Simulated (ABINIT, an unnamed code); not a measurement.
# How the form of the self-energy moves the gap of BaSnF6 (R-3)

Wanted: the gap of BaSnF6 (R-3) under several approximations, with cost.

Method: PBEsol and many-body steps on it, plane waves, in ABINIT 10.8.3.

### Step 1. Set-up

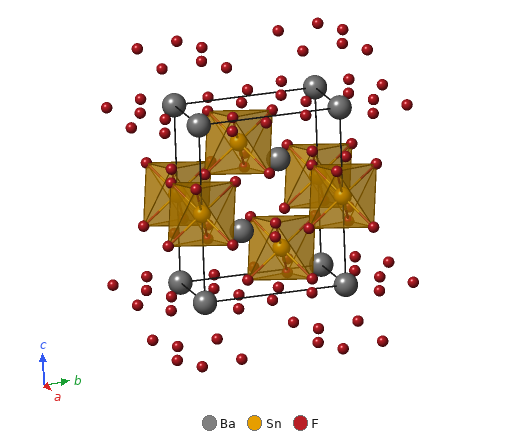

The cell as given, slightly off an axis (barium grey, tin orange, fluorine red). This picture shows the conventional cell, with its axes. Some periodic images of atoms are drawn too.

The cell and positions are those that the Materials Project relaxed with its own functionals (PBE, PBE+U or r2SCAN), kept fixed. Spin-orbit coupling is left out unless a step names it.

### Step 2. Empty states on the mesh, 2×2×2 mesh, 245 bands

This step: ABINIT 10.8.3; DFT, PBEsol, plane waves, norm-conserving pseudopotentials.

The sums over transitions need many empty states on a uniform mesh; this step solves for them.

run.abi

```
acell 3*1.0 Angstrom
rprim 
  3.701286472037 2.136938740979 2.468737320700
  -3.701286472037 2.136938740979 2.468737320700
  0.000000000000 -4.273877481957 2.468737320700
ntypat 3
znucl 56 50 9
natom 8
typat 1 2 3 3 3 3 3 3
xred 
  0.000000000000 0.000000000000 0.000000000000
  0.500000000000 0.500000000000 0.500000000000
  0.270237980000 0.163880790000 0.569378450000
  0.569378450000 0.270237980000 0.163880790000
  0.836119210000 0.430621550000 0.729762020000
  0.430621550000 0.729762020000 0.836119210000
  0.729762020000 0.836119210000 0.430621550000
  0.163880790000 0.569378450000 0.270237980000
pp_dirpath "pseudos"
pseudos "Ba.upf, Sn.upf, F.upf"
ecut 36
ngkpt 2 2 2
nshiftk 1
shiftk 0 0 0
kptopt 1
chksymbreak 0
iscf -2
irdden 1
istwfk *1
nband 245
nbdbuf 22
tolwfr 1e-09
nstep 60
prtvol 0
indata_prefix "in"
outdata_prefix "out"
tmpdata_prefix "tmp"
```

On the command line:

```
$ OMP_NUM_THREADS=1 mpirun -n 4 abinit run.abi > log
```

Numbers of over 12 decimals in the logs are rounded to 6 here.

The program printed:

```text
.Version 10.8.3 of ABINIT. v10.8.2 released Aug 2026.

 Symmetries : space group R-3 (#148); Bravais hR (rhombohedral)
[... echo of the input left out ...]
== DATASET  1 ==================================================================
-   mpi_nproc: 4, omp_nthreads: 1 (-1 if OMP is not activated)

--- !DatasetInfo
iteration_state: {dtset: 1, }
dimensions: {natom: 8, nkpt: 4, mband: 245, nsppol: 1, nspinor: 1, nspden: 1, mpw: 8173, }
cutoff_energies: {ecut:  36.0, pawecutdg:  -1.0, }
[...]
2.85583    2.87703    2.87703    2.88518    2.88937    2.88937    2.94540    2.95445
   2.95445    2.95808    2.95808    2.97976    2.99507    3.01412    3.01414    3.04491
   3.06868    3.07085    3.08828    3.10692    3.11240
 prteigrs : prtvol=0 or 1, do not print more k-points.

== END DATASET(S) ==============================================================
================================================================================

 -outvars: echo values of variables after computation  --------
            nband         245
             nkpt           4
          spgroup         148
 [... the other variables as echoed above ...]

 Calculation completed.
```

The job ended after 86 s (4 MPI ranks of Arm Neoverse V2, shared host; peak memory 0.53 GiB).

This step gave:

- gap: 5.296 eV
- k of the valence top: 0.5, 0, 0
- k of the conduction bottom: 0, 0, 0
- least direct gap: 5.308 eV
- k points computed: 4
- lowest point of the top converged band, above the valence top: 76.5113 eV

On this mesh the gap is 5.296 eV.

The density comes from a self-consistent run that is not shown.

### Step 3. Screening, 2×2×2 mesh, 110 bands, screening to 114.3 eV

The RPA dielectric matrix is built and inverted for each q.

This step: RPA screening on PBEsol, plane waves, norm-conserving pseudopotentials.

run.abi, as its differences from that of step 2:

```diff
@@ -26,10 +26,11 @@
 chksymbreak 0
-iscf -2
-irdden 1
 istwfk *1
-nband 245
-nbdbuf 22
-tolwfr 1e-09
-nstep 60
-prtvol 0
+occopt 1
+irdwfk 1
+optdriver 3
+nband 110
+ecuteps 4.2
+inclvkb 2
+awtr 1
+symchi 1
 indata_prefix "in"
```

The program printed:

```text
.Version 10.8.3 of ABINIT. v10.8.2 released Aug 2026.

 Symmetries : space group R-3 (#148); Bravais hR (rhombohedral)
[... echo of the input left out ...]
== DATASET  1 ==================================================================
-   mpi_nproc: 4, omp_nthreads: 1 (-1 if OMP is not activated)

--- !DatasetInfo
iteration_state: {dtset: 1, }
dimensions: {natom: 8, nkpt: 4, mband: 110, nsppol: 1, nspinor: 1, nspden: 1, mpw: 8173, }
cutoff_energies: {ecut:  36.0, pawecutdg:  -1.0, }
electrons: {nelect:   6.60000000E+01, charge:   0.00000000E+00, occopt:   1.00000000E+00, tsmear:   1.00000000E-02, }

 SCREENING: Calculation of the susceptibility and dielectric matrices

 Based on a program developped by R.W. Godby, V. Olevano, G. Onida, and L. Reining.
 Incorporated in ABINIT by V. Olevano, G.-M. Rignanese, and M. Torrent.
.Using double precision arithmetic ; gwpc =  8

[... cell and pseudopotentials left out ...]
--------------------------------------------------------------------------------

 ==== K-mesh for the wavefunctions ====
 Number of points in the irreducible wedge :     4
[... list of points left out ...]
 Together with  6 symmetry operations and time-reversal symmetry
 yields     8 points in the full Brillouin Zone.

 ==== Q-mesh for the screening function ====
 Number of points in the irreducible wedge :     4
[... list of points left out ...]
 Together with  6 symmetry operations and time-reversal symmetry
 yields     8 points in the full Brillouin Zone.

 setmesh: FFT mesh size selected  =    36x   36x   36
          total number of points  =        46656

 vcoul_init : cutoff-mode = AUXILIARY_FUNCTION
 q-points for optical limit:   1
     1)      0.000010    0.000020    0.000030

- screening: taking advantage of time-reversal symmetry
- Maximum band index for partially occupied states nbvw = 33
- Remaining bands to be divided among processors   nbcw = 77
- Number of bands treated by each node ~19

 Number of electrons calculated from density =   66.0000; Expected =   66.0000
 average of density, n =  0.083479
 r_s =    1.4194
 omega_plasma =   27.8704 [eV]

 calculating chi0 at frequencies [eV] :
  1    0.000000E+00    0.000000E+00
  2    0.000000E+00    2.787044E+01

--------------------------------------------------------------------------------
  q-point number  1        q = ( 0.000000, 0.000000, 0.000000) [r.l.u.]
--------------------------------------------------------------------------------
[... chi0 elements left out ...]
 For q-point:  0.000010 0.000020 0.000030
  dielectric constant =   2.4230
  dielectric constant without local fields =   2.6404

  Average fulfillment of the sum rule on Im[epsilon] for q-point    1 :     40.38  [%]
[... wings left out ...]
  q-point number  2        q = ( 0.500000, 0.000000, 0.000000) [r.l.u.]
--------------------------------------------------------------------------------
[... chi0 elements left out ...]
  Average fulfillment of the sum rule on Im[epsilon] for q-point    2 :     47.62  [%]

 [... 2 further q-points ...]
```

Wall time 31 s (4 MPI ranks); peak memory 1.3 GiB.

Numbers from this step:

| Item | Value |
| --- | --- |
| ε∞ with local fields, on this mesh, along the program's q direction | 2.423 |
| the same without local fields | 2.640 |
| plasma frequency | 27.87 eV |
| plane waves in the screening matrix | 335 |

Local fields lower ε∞ by 8 %. On a Γ-centred mesh this coarse the value itself is usually too large, while a short band sum pulls it down.

### Step 4. G0W0, Godby-Needs plasmon pole

The self-energy is evaluated for the states that the input lists, and the levels follow from it, in one-shot runs by the linearised quasiparticle equation.

This step: G0W0 on PBEsol, plane waves, norm-conserving pseudopotentials.

run.abi, as its differences from that of step 3:

```diff
@@ -29,8 +29,17 @@
 irdwfk 1
-optdriver 3
+optdriver 4
 nband 110
+gwcalctyp 0
+ecutsigx 36
+symsigma 1
+nkptgw 2
+kptgw 
+  0.5000000000 0.0000000000 0.0000000000
+  0.0000000000 0.0000000000 0.0000000000
+bdgw 
+  32 35
+  31 36
 ecuteps 4.2
-inclvkb 2
-awtr 1
-symchi 1
+irdscr 1
+ppmodel 1
 indata_prefix "in"
```

The program printed:

```text
.Version 10.8.3 of ABINIT. v10.8.2 released Aug 2026.

 Symmetries : space group R-3 (#148); Bravais hR (rhombohedral)
[... echo of the input left out ...]
== DATASET  1 ==================================================================
-   mpi_nproc: 4, omp_nthreads: 1 (-1 if OMP is not activated)

--- !DatasetInfo
iteration_state: {dtset: 1, }
dimensions: {natom: 8, nkpt: 4, mband: 110, nsppol: 1, nspinor: 1, nspden: 1, mpw: 8173, }
cutoff_energies: {ecut:  36.0, pawecutdg:  -1.0, }
electrons: {nelect:   6.60000000E+01, charge:   0.00000000E+00, occopt:   1.00000000E+00, tsmear:   1.00000000E-02, }

 SIGMA: Calculation of the GW corrections

 Based on a program developped by R.W. Godby, V. Olevano, G. Onida, and L. Reining.
 Incorporated in ABINIT by V. Olevano, G.-M. Rignanese, and M. Torrent.
.Using double precision arithmetic ; gwpc =  8

[... cell and pseudopotentials left out ...]
--------------------------------------------------------------------------------

 ==== K-mesh for the wavefunctions ====
 Number of points in the irreducible wedge :     4
[... list of points left out ...]
 Together with  6 symmetry operations and time-reversal symmetry
 yields     8 points in the full Brillouin Zone.

 ==== Q-mesh for screening function ====
 Number of points in the irreducible wedge :     4
[... list of points left out ...]
 Together with  6 symmetry operations and time-reversal symmetry
 yields     8 points in the full Brillouin Zone.

 vcoul_init : cutoff-mode = AUXILIARY_FUNCTION
 q-points for optical limit:   1
     1)      0.000010    0.000020    0.000030
 setmesh: FFT mesh size selected  =    50x   50x   50
          total number of points  =       125000

 Number of electrons calculated from density =   66.0000; Expected =   66.0000
 average of density, n =  0.083479
 r_s =    1.4194
 omega_plasma =   27.8704 [eV]

 === KS Band Gaps ===
  >>>> For spin  1
   Minimum direct gap =   5.3077 [eV], located at k-point      :   0.0000  0.0000  0.0000
   Fundamental gap    =   5.2959 [eV], Top of valence bands at :   0.5000  0.0000  0.0000
                                       Bottom of conduction at :   0.0000  0.0000  0.0000
 SIGMA fundamental parameters:
 PLASMON POLE MODEL  1
 number of plane-waves for SigmaX                 8173
 number of plane-waves for SigmaC and W            335
 number of plane-waves for wavefunctions          8173
 number of bands                                   110
 number of independent spin polarizations            1
 number of spinorial components                      1
 number of k-points in IBZ                           4
 number of q-points in IBZ                           4
 number of symmetry operations                       6
 number of k-points in BZ                            8
 number of q-points in BZ                            8
 number of frequencies for dSigma/dE                 9
 frequency step for dSigma/dE [eV]                0.25
 number of omega for Sigma on real axis              0
 max omega for Sigma on real axis  [eV]           0.00
 zcut for avoiding poles [eV]                     0.10

 EPSILON^-1 parameters (SCR file):
 dimension of the eps^-1 matrix on file            335
 dimension of the eps^-1 matrix used               335
 number of plane-waves for wavefunctions          8173
 number of bands                                   110
 number of q-points in IBZ                           4
 number of frequencies                               2
 number of real frequencies                          1
 number of imag frequencies                          1

 matrix elements of self-energy operator (all in [eV])

 Perturbative Calculation

--- !SelfEnergy_ee
iteration_state: {dtset: 1, }
kpoint     : [   0.500,    0.000,    0.000, ]
spin       : 1
KS_gap     :    6.419
QP_gap     :   10.427
Delta_QP_KS:    4.008
data: !SigmaeeData |
     Band     E0 <VxcDFT>   SigX SigC(E0)      Z dSigC/dE  Sig(E)    E-E0       E
       32   0.187 -22.587 -30.231   5.634   0.801  -0.249 -24.197  -1.610  -1.423
       33   0.323 -22.681 -30.379   5.673   0.802  -0.247 -24.305  -1.624  -1.300
       34   6.742 -18.621 -13.830  -1.989   0.851  -0.175 -16.236   2.385   9.127
       35   9.169 -11.620  -6.766  -2.738   0.878  -0.139  -9.762   1.858  11.027

--- !SelfEnergy_ee
iteration_state: {dtset: 1, }
kpoint     : [   0.000,    0.000,    0.000, ]
spin       : 1
KS_gap     :    5.308
QP_gap     :    8.960
Delta_QP_KS:    3.652
data: !SigmaeeData |
     Band     E0 <VxcDFT>   SigX SigC(E0)      Z dSigC/dE  Sig(E)    E-E0       E
       31   0.242 -22.696 -30.261   5.595   0.802  -0.247 -24.276  -1.580  -1.339
       32   0.242 -22.696 -30.261   5.595   0.802  -0.247 -24.276  -1.580  -1.339
       33   0.312 -22.543 -30.322   5.704   0.802  -0.248 -24.207  -1.664  -1.352
       34   5.619 -15.649 -11.132  -2.217   0.865  -0.157 -13.660   1.989   7.608
       35  10.112 -12.037  -6.792  -2.797   0.875  -0.143  -9.895   2.142  12.254
       36  10.112 -12.037  -6.792  -2.797   0.875  -0.143  -9.895   2.142  12.254

== END DATASET(S) ==============================================================
================================================================================

 -outvars: echo values of variables after computation  --------
           etotal      0.0000000000E+00
            nband         110
             nkpt           4
          spgroup         148
 [... the other variables as echoed above ...]

 Calculation completed.
```

Run time: 11 s. Hardware: 4 MPI ranks; peak memory 0.89 GiB; 43 s of CPU time.

This step gave:

```
G0W0 gap on the points computed              : 8.908 eV
starting gap on the mesh                     : 5.296 eV
k of the valence top                         : 0.5, 0, 0
k of the conduction bottom                   : 0, 0, 0
Z at the valence top                         : 0.802
Z at the conduction bottom                   : 0.865
least direct G0W0 gap on the computed points : 8.947 eV
```

The gap on the mesh goes from 5.30 eV to 8.91 eV, a correction of +3.61 eV.

### Step 5. G0W0, von der Linden-Horsch plasmon pole

run.abi, as its differences from that of step 4:

```diff
@@ -43,3 +43,3 @@
 irdscr 1
-ppmodel 1
+ppmodel 3
 indata_prefix "in"
```

The program printed:

```text
.Version 10.8.3 of ABINIT. v10.8.2 released Aug 2026.

 Symmetries : space group R-3 (#148); Bravais hR (rhombohedral)
[... echo of the input left out ...]
== DATASET  1 ==================================================================
-   mpi_nproc: 4, omp_nthreads: 1 (-1 if OMP is not activated)

--- !DatasetInfo
iteration_state: {dtset: 1, }
dimensions: {natom: 8, nkpt: 4, mband: 110, nsppol: 1, nspinor: 1, nspden: 1, mpw: 8173, }
cutoff_energies: {ecut:  36.0, pawecutdg:  -1.0, }
electrons: {nelect:   6.60000000E+01, charge:   0.00000000E+00, occopt:   1.00000000E+00, tsmear:   1.00000000E-02, }

 SIGMA: Calculation of the GW corrections

 Based on a program developped by R.W. Godby, V. Olevano, G. Onida, and L. Reining.
 Incorporated in ABINIT by V. Olevano, G.-M. Rignanese, and M. Torrent.
.Using double precision arithmetic ; gwpc =  8

[... cell and pseudopotentials left out ...]
--------------------------------------------------------------------------------

 ==== K-mesh for the wavefunctions ====
 Number of points in the irreducible wedge :     4
[... list of points left out ...]
 Together with  6 symmetry operations and time-reversal symmetry
 yields     8 points in the full Brillouin Zone.

 ==== Q-mesh for screening function ====
 Number of points in the irreducible wedge :     4
[... list of points left out ...]
 Together with  6 symmetry operations and time-reversal symmetry
 yields     8 points in the full Brillouin Zone.

 vcoul_init : cutoff-mode = AUXILIARY_FUNCTION
 q-points for optical limit:   1
     1)      0.000010    0.000020    0.000030
 setmesh: FFT mesh size selected  =    50x   50x   50
          total number of points  =       125000

 Number of electrons calculated from density =   66.0000; Expected =   66.0000
[...]
number of omega for Sigma on real axis              0
 max omega for Sigma on real axis  [eV]           0.00
 zcut for avoiding poles [eV]                     0.10

 EPSILON^-1 parameters (SCR file):
 dimension of the eps^-1 matrix on file            335
 dimension of the eps^-1 matrix used               335
 number of plane-waves for wavefunctions          8173
 number of bands                                   110
 number of q-points in IBZ                           4
 number of frequencies                               2
 number of real frequencies                          1
 number of imag frequencies                          1

 matrix elements of self-energy operator (all in [eV])

 Perturbative Calculation

--- !SelfEnergy_ee
iteration_state: {dtset: 1, }
kpoint     : [   0.500,    0.000,    0.000, ]
spin       : 1
KS_gap     :    6.419
QP_gap     :   10.825
Delta_QP_KS:    4.406
data: !SigmaeeData |
     Band     E0 <VxcDFT>   SigX SigC(E0)      Z dSigC/dE  Sig(E)    E-E0       E
       32   0.187 -22.587 -30.231   5.585   0.885  -0.130 -24.409  -1.823  -1.636
       33   0.323 -22.681 -30.379   5.634   0.885  -0.130 -24.508  -1.826  -1.503
       34   6.742 -18.621 -13.830  -1.949   0.908  -0.102 -16.042   2.579   9.322
[...]
--- !SelfEnergy_ee
iteration_state: {dtset: 1, }
kpoint     : [   0.000,    0.000,    0.000, ]
spin       : 1
KS_gap     :    5.308
QP_gap     :    9.236
Delta_QP_KS:    3.928
data: !SigmaeeData |
     Band     E0 <VxcDFT>   SigX SigC(E0)      Z dSigC/dE  Sig(E)    E-E0       E
[...]
35  10.112 -12.037  -6.792  -2.872   0.924  -0.082  -9.845   2.193  12.305
       36  10.112 -12.037  -6.792  -2.872   0.924  -0.082  -9.845   2.193  12.305

== END DATASET(S) ==============================================================
================================================================================

 -outvars: echo values of variables after computation  --------
           etotal      0.0000000000E+00
            nband         110
             nkpt           4
          spgroup         148
 [... the other variables as echoed above ...]

 Calculation completed.
```

Run time: 7 s. Hardware: 4 MPI ranks; peak memory 0.82 GiB.

Numbers from this step:

```
G0W0 gap on the points computed              : 9.174 eV
starting gap on the mesh                     : 5.296 eV
k of the valence top                         : 0.5, 0, 0
k of the conduction bottom                   : 0, 0, 0
Z at the valence top                         : 0.885
Z at the conduction bottom                   : 0.916
least direct G0W0 gap on the computed points : 9.21 eV
```

Against G0W0 in ABINIT (2×2×2 mesh, 110 bands, screening to 114.3 eV, Godby-Needs plasmon pole), the gap moves by +0.266 eV.

### Step 6. G0W0, Engel-Farid plasmon pole

run.abi, as its differences from that of step 5:

```diff
@@ -43,3 +43,3 @@
 irdscr 1
-ppmodel 3
+ppmodel 4
 indata_prefix "in"
```

The program printed:

```text
.Version 10.8.3 of ABINIT. v10.8.2 released Aug 2026.

 Symmetries : space group R-3 (#148); Bravais hR (rhombohedral)
[... echo of the input left out ...]
== DATASET  1 ==================================================================
-   mpi_nproc: 4, omp_nthreads: 1 (-1 if OMP is not activated)

--- !DatasetInfo
iteration_state: {dtset: 1, }
dimensions: {natom: 8, nkpt: 4, mband: 110, nsppol: 1, nspinor: 1, nspden: 1, mpw: 8173, }
cutoff_energies: {ecut:  36.0, pawecutdg:  -1.0, }
[...]
Band     E0 <VxcDFT>   SigX SigC(E0)      Z dSigC/dE  Sig(E)    E-E0       E
[...]
35  10.112 -12.037  -6.792  -2.812   0.884  -0.131  -9.886   2.151  12.263
       36  10.112 -12.037  -6.792  -2.812   0.884  -0.131  -9.886   2.151  12.263

== END DATASET(S) ==============================================================
================================================================================

 -outvars: echo values of variables after computation  --------
           etotal      0.0000000000E+00
            nband         110
             nkpt           4
          spgroup         148
 [... the other variables as echoed above ...]

 Calculation completed.
```

Run time: 7 s. Hardware: 4 MPI ranks; peak memory 0.82 GiB.

This step gave:

```
G0W0 gap on the points computed              : 8.941 eV
starting gap on the mesh                     : 5.296 eV
k of the valence top                         : 0.5, 0, 0
k of the conduction bottom                   : 0, 0, 0
least direct G0W0 gap on the computed points : 8.981 eV
```

Against G0W0 in ABINIT (2×2×2 mesh, 110 bands, screening to 114.3 eV, Godby-Needs plasmon pole), the gap moves by +0.033 eV.

(Part 1 of 2 ends here.)

[Paths, hosts, dates, memory and timing lines, banners, echoed tables and standing remarks are left out of the program output.]

[Logs are printed without paths, hosts, clocks, repeated set-up lines and the standing remarks that a program may print on its own settings, such as how far it seeks lower states.]

[Runs of the session that timed out or met a known fault of the program may be left out.]

[Hosts, paths, dates, database ids (printed as entryN), source tags and the programs' standing remarks are cut or masked in the printed files.]

[G0W0 gaps are taken among the corrected bands and points alone; a level outside them can change the order at an edge.]

[Where the unnamed code stands beside ABINIT at settings called matched, ABINIT's density can come from a denser mesh and the files from another edition; pairs whose starting gaps differed by over 0.03 eV were left out, so agreement reads better than it is.]
